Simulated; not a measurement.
# Electron bands of InP, by element

InP (space group F4̄3m, No. 216), with a = 5.861 Å. Calculated with the RPBE functional (a plane-wave cutoff of 420 eV and 8 × 8 × 8 k-points). The size of the dots shows how much of each state lies on each element, as shares of the weight projected on atoms.

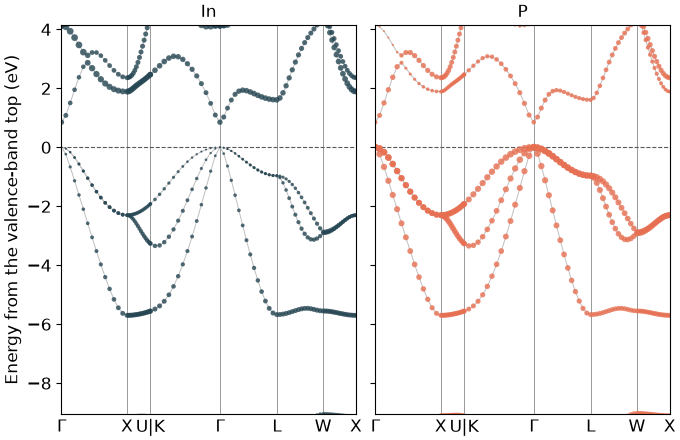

At the valence-band top, at Γ, 94 % of the weight lies on P and 6 % on In. At the conduction-band bottom, at Γ, 58 % of the weight lies on In and 42 % on P. Both band edges lie at Γ on this path. The smallest gap on the path, 0.85 eV, is a vertical one to within 0.01 eV. Spin–orbit coupling is left out; with In in the crystal it would split and shift some of these bands, gaps included.

Measured cost: 5.5 s on 2 threads of Arm Neoverse V2, shared host (SCF, bands and DOS, RPBE, InP, 2 atoms, k-mesh 8×8×8, cutoff 420 eV, dense mesh 14×14×14).
